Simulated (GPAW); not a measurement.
# Bands by layer and vacuum level of monolayer ScHCl

How far below the vacuum do the levels of monolayer ScHCl lie, and where along the normal do they sit?

Main program and level: GPAW 26.7.0; DFT, LDA, PAW datasets of GPAW, plane waves, scalar-relativistic.

## Step 1: Starting point

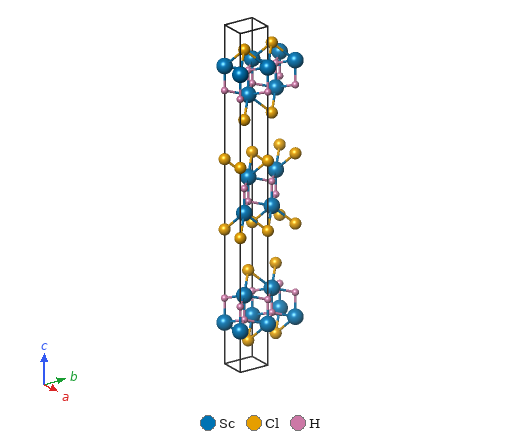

Start, viewed slightly off an axis; scandium blue, chlorine orange, hydrogen pink. 1×2×1 cells are drawn. This picture shows the conventional cell, with its axes. Bonds to atoms that aren't drawn are left out. Some periodic images of atoms are drawn too.

Coordinates:

```cif
data_structure
_symmetry_space_group_name_H-M 'P 1'
_symmetry_Int_Tables_number 1
_cell_length_a 9.4497
_cell_length_b 9.4497
_cell_length_c 9.4497
_cell_angle_alpha 21.315
_cell_angle_beta 21.315
_cell_angle_gamma 21.315
_cell_volume 97.67
loop_
_atom_site_label
_atom_site_type_symbol
_atom_site_fract_x
_atom_site_fract_y
_atom_site_fract_z
_atom_site_occupancy
Sc1 Sc 0.12137 0.12137 0.12137 1
Sc2 Sc 0.87863 0.87863 0.87863 1
Cl3 Cl 0.60370 0.60370 0.60370 1
Cl4 Cl 0.39630 0.39630 0.39630 1
H5 H 0.19364 0.19364 0.19364 1
H6 H 0.80636 0.80636 0.80636 1
```

## Step 2: The crystal that the slab is cut from

The crystal itself, as given and without relaxation, is the reference for what the surface changes.

run.py

```python
import json
import numpy as np
from ase import Atoms
from ase.parallel import paropen
from gpaw import GPAW, PW, FermiDirac, Mixer, MixerDif, setup_paths

atoms = Atoms(['Sc', 'Sc', 'Cl', 'Cl', 'H', 'H'],
              cell=[[1.747627, 1.008993, 9.231665], [-1.747627, 1.008993, 9.231665], [0.0, -2.017985, 9.231665]],
              scaled_positions=[[0.121367, 0.121367, 0.121367], [0.878633, 0.878633, 0.878633], [0.603697, 0.603697, 0.603697], [0.396303, 0.396303, 0.396303], [0.193638, 0.193638, 0.193638], [0.806362, 0.806362, 0.806362]],
              pbc=(True, True, True))
params = dict(mode=PW(500),
              xc='LDA',
              kpts={'size': (14, 14, 14), 'gamma': True},
              occupations=FermiDirac(0.05),
              nbands=-12,
              maxiter=200,
              txt='gs.txt')
atoms.calc = calc = GPAW(**params)
atoms.get_potential_energy()
ef = calc.get_fermi_level()
nk, ns = len(calc.get_ibz_k_points()), calc.get_number_of_spins()
out = dict(free=atoms.get_potential_energy(force_consistent=True), ef=ef, nel=calc.get_number_of_electrons(), cell=atoms.cell[:], frac=atoms.get_scaled_positions(wrap=False),
           eig=[[calc.get_eigenvalues(k, s) for k in range(nk)] for s in range(ns)], forces=atoms.get_forces(apply_constraint=False))
out['site_potential'] = calc.get_atomic_electrostatic_potentials()
dense = calc.fixed_density(kpts={'size': (16, 16, 16), 'gamma': True}, txt='dos.txt')
out['eig_dense'] = [[dense.get_eigenvalues(k, s) for k in range(len(dense.get_ibz_k_points()))] for s in range(ns)]
dos = dense.dos(shift_fermi_level=False)
e = ef + np.arange(-30, 12, 0.05)
out['e'], out['dos'] = e - ef, dos.raw_dos(e, width=0.1)
with paropen('out.json', 'w') as f:
    json.dump(out, f, default=lambda a: a.tolist())
```

Started as:

```console
$ OMP_NUM_THREADS=1 mpirun -n 4 gpaw python run.py > run.log
```

Numbers of over 12 decimals in the logs are rounded to 6 here.

What it wrote:

```text
__  _  _
 | _ |_)|_||  |
 |__||  | ||/\| - 26.7.0

units:  Angstrom and eV
cores:  4
OpenMP: True

Versions:

Paths:

Git-hashes:

OMP_NUM_THREADS: 1

Environment variables:
  GPAW_CPUPY:          False
  GPAW_DEBUG:          False
  GPAW_MPI_BACKEND:    cgpaw
  GPAW_MPI_OPTIONS:    None
  GPAW_NO_C_EXTENSION: False
  GPAW_NO_GPU_MPI:     False
  GPAW_TRACE:          False
  GPAW_USE_GPUS:       False

Input parameters:
  mode=PW(ecut=500.0),
  kpts=MonkhorstPack(size=(14, 14, 14), gamma=True),
  maxiter=200,
  nbands=-12,
  occupations=Occupations(name='fermi-dirac', width=0.05, fixmagmom=False),
  xc=XC(name='LDA')

Diagonalizing LCAO Hamiltonian
Converting LCAO to pw mode

       Sc

       H

       Cl

       Cl

       H

       Sc

Atoms  # Å, Bohr magnetons
|   | symbol |         x |        y |         z |    initial magnetic moments |
|---|--------|-----------|----------|-----------|-----------------------------|
| 0 |     Sc | -0.000000 | 0.000000 |  3.361258 | ( 0.0000,  0.0000,  0.0000) |
| 1 |     Sc |  0.000000 | 0.000001 | 24.333737 | ( 0.0000,  0.0000,  0.0000) |
| 2 |     Cl |  0.000000 | 0.000001 | 16.719385 | ( 0.0000,  0.0000,  0.0000) |
| 3 |     Cl | -0.000000 | 0.000000 | 10.975610 | ( 0.0000,  0.0000,  0.0000) |
| 4 |      H |  0.000000 | 0.000000 |  5.362803 | ( 0.0000,  0.0000,  0.0000) |
| 5 |      H |  0.000000 | 0.000001 | 22.332192 | ( 0.0000,  0.0000,  0.0000) |

Unit cell  # Å
| periodic |         x |         y |        z |  lengths |    angles |
|----------|-----------|-----------|----------|----------|-----------|
|      yes |  1.747627 |  1.008993 | 9.231665 | 9.449651 | 21.315370 |
|      yes | -1.747627 |  1.008993 | 9.231665 | 9.449651 | 21.315370 |
|      yes |  0.000000 | -2.017985 | 9.231665 | 9.449651 | 21.315374 |

Number of symmetries: 4
Symmetry operations  # r_c * U_cc + t_c -> r_c
|   | kind |            matrix            |
|---|------|------------------------------|
| 0 |  E   |  1, 0, 0,  0, 1, 0,  0, 0, 1 |
| 1 |  σ   |  0, 1, 0,  1, 0, 0,  0, 0, 1 |
| 2 |  C2  |  0,-1, 0, -1, 0, 0,  0, 0,-1 |
| 3 |  i   | -1, 0, 0,  0,-1, 0,  0, 0,-1 |

BZ-sampling:
  Number of BZ points: 2744
  Number of IBZ points: 744

  Monkhorst-Pack size: [14, 14, 14]
  Monkhorst-Pack shift: [0.035714, 0.035714, 0.035714]

K-points  # in reciprocal-cell coordinates
|     |                                coordinates |     weight |
|-----|--------------------------------------------|------------|
|   0 | (  0.00000000,   0.00000000,   0.00000000) | 0.00036443 |
|   1 | (  0.00000000,   0.00000000,   0.07142857) | 0.00072886 |
|   2 | (  0.00000000,   0.00000000,   0.14285714) | 0.00072886 |
[...]
|   9 | (  0.07142857,  -0.07142857,   0.07142857) | 0.00145773 |
| ... |                                            |            |
| 743 | (  0.50000000,   0.50000000,   0.50000000) | 0.00036443 |

Plane wave coefficients: 2507
[...]
Storage: CPU
  Wave functions: 919_976_832 bytes (229_994_208 per core)
  Projectors: 860_623_488 bytes (215_155_872 per core)

Parallelization:
  kpt:    4
  domain: 1
  band:   1

Density:
  Valence electrons: 38.0
  Components: 1
  Grid points: [49 49 49]
  Charge: 0.0  # |e|

Potential:
  Grid points: [49 49 49]

species:
  Sc:
    name:    Scandium
    Z:       21.0
    valence: 11
    core:    10
    charge:  0.0  # [|e|]
    file:    Sc.LDA.gz
    compensation charges:
      type: gauss
      rc: 0.39  # [Å]
      lmax: 2
    cutoffs:
      filter: 2.14  # [Å]
      core: 1.08  # [Å]
    projectors
    | kind |    occ | energy [eV] | rcut [Å] |
    |------|--------|-------------|----------|
    |   3s |  2.000 |     -54.706 |    1.228 |
    |   4s |  2.000 |      -4.292 |    1.228 |
    |   3p |  6.000 |     -33.568 |    1.281 |
    |   4p |  0.000 |      -1.520 |    1.281 |
    |   3d |  1.000 |      -3.425 |    1.196 |
    |    d |        |      23.786 |    1.196 |

    Using partial waves for Sc as LCAO basis

  Cl:
    name:    Chlorine
    Z:       17.0
    valence: 7
    core:    10
    charge:  0.0  # [|e|]
    file:    Cl.LDA.gz
    compensation charges:
      type: gauss
      rc: 0.25  # [Å]
      lmax: 2
    cutoffs:
      filter: 1.40  # [Å]
      core: 1.49  # [Å]
    projectors
    | kind |    occ | energy [eV] | rcut [Å] |
    |------|--------|-------------|----------|
    |   3s |  2.000 |     -20.688 |    0.794 |
    |   3p |  5.000 |      -8.701 |    0.794 |
    |    s |        |       6.523 |    0.794 |
    |    p |        |      18.511 |    0.794 |
    |    d |        |       0.000 |    0.794 |

    Using partial waves for Cl as LCAO basis

  H:
    name:    Hydrogen
    Z:       1.0
    valence: 1
    core:    0
    charge:  0.0  # [|e|]
    file:    H.LDA.gz
    compensation charges:
      type: gauss
      rc: 0.15  # [Å]
      lmax: 2
    cutoffs:
      filter: 0.85  # [Å]
      core: 0.53  # [Å]
    projectors
    | kind |    occ | energy [eV] | rcut [Å] |
    |------|--------|-------------|----------|
    |   1s |  1.000 |      -6.353 |    0.476 |
    |    s |        |      20.858 |    0.476 |
    |    p |        |       0.000 |    0.476 |

    Using partial waves for H as LCAO basis

Reference energy: -66545.773608  # eV

eigensolver:
  PPCG
  Converge bands: occupied
  niter=2

density mixing:
  MSR1-Mixer
  Pratt-step length: 0.05
  Maximum mixing coefficient: 0.75
  Old densities: 10
  SVD Regularization: 0.005
  Good broyden scale: 1.0
  Trust region scale: 1.0
  Backstep threshold: 4.0
  History deletion threshold: 6.0
  Fourier metric: weight=20.0, sigma=0.015

occupation numbers:
  Fermi-Dirac:
    width: 0.0500  # eV

poisson solver:
  ecut: 4000.0  # eV

xc functional:
  name: None

Initialization done in: 58.352 s

convergence criteria:
- Maximum [total energy] change in last 3 cyles: 0.0005 eV / valence electron
- Maximum integral of absolute [dens]ity change: 0.0001 electrons / valence electron
- Maximum integral of absolute [eigenst]ate change: 4e-08 eV^2 / valence electron
maximum number of iterations: 200

SCF iterations
|iter     |     time |      energy | eigst |  dens |
|---------|----------|-------------|-------|-------|
|iter:   1|       0s |  -32.148555 | +0.55 |       |
|iter:   2|     132s |  -31.849629 | -0.95 | -1.20 |
|iter:   3|     266s |  -30.778892 | -0.75 | -1.23 |
|iter:   4|     401s |  -30.663223 | -1.70 | -1.64 |
|iter:   5|     536s |  -30.651948 | -1.58 | -1.93 |
|iter:   6|     669s |  -30.644456c| -2.67 | -2.18 |
```

It took 15 min on 4 MPI ranks of Arm Neoverse V1, shared host.

The run was cut off at its time limit.

[end of part 1 of 3]

[Logs are printed without paths, hosts, clocks, repeated set-up lines and the standing remarks that a program may print on its own settings, such as how far it seeks lower states.]

[Hosts, paths, dates, database ids (printed as entryN), source tags and the programs' standing remarks are cut or masked in the printed files.]

[Maps of the electrostatic potential energy from the unnamed code leave out the sawtooth potential of an applied field or a dipole correction, so their vacuum need not be flat; work functions include it.]
